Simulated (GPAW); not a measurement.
# What local fields do to TlBr

TlBr, cubic, space group Pm3̄m (No. 221), with a = 3.980 Å. GPAW computed the response with LDA, in the random-phase approximation with local fields, on a mesh of 12 × 12 × 12 k-points, with Lorentzian lines of 0.20 eV full width, widened afterwards by a Gaussian of 0.32 eV to dampen the ripples of the k-mesh.

The dashed curve comes from the same bands and matrix elements, but takes the inner field as uniform.

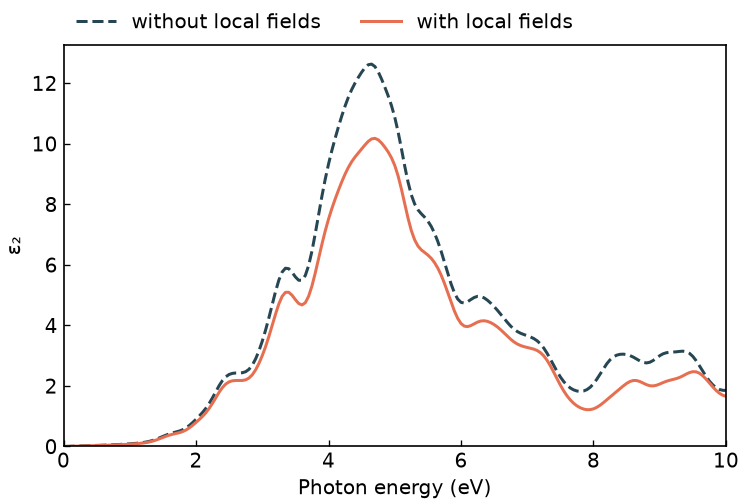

Local fields take the electrons' dielectric constant ε∞ from 6.84 to 6.00, a change of −12.3 %. Over the range shown they shrink the area under ε₂ by 17 %. The tallest peak of ε₂ stays near 4.7 eV while its height goes from 12.6 to 10.2.

Weak waves in the curves can still stem from the k-mesh. Excitons are missing, so measured absorption is stronger near its onset. Two errors of the gap work against each other: LDA as a rule makes it too small, and leaving out spin–orbit coupling, which is sizeable for Tl, as a rule makes it too large.

Wall times in the study that this comes from, which may hold more runs than are used here (GPAW, LDA, TlBr, 2 atoms, cutoff 450 eV), all on 1 thread of Arm Neoverse V2, shared host:

| run | k-mesh | local-field cutoff | wall time |
| --- | --- | --- | --- |
| SCF | 6×6×6 | – | 4.1 s |
| states at fixed density | 12×12×12 | – | 80 s |
| dielectric function | 12×12×12 | 60 eV | 7.4 s |

Each time is that of one step. Some steps read the files of earlier runs, which need not all be listed here.
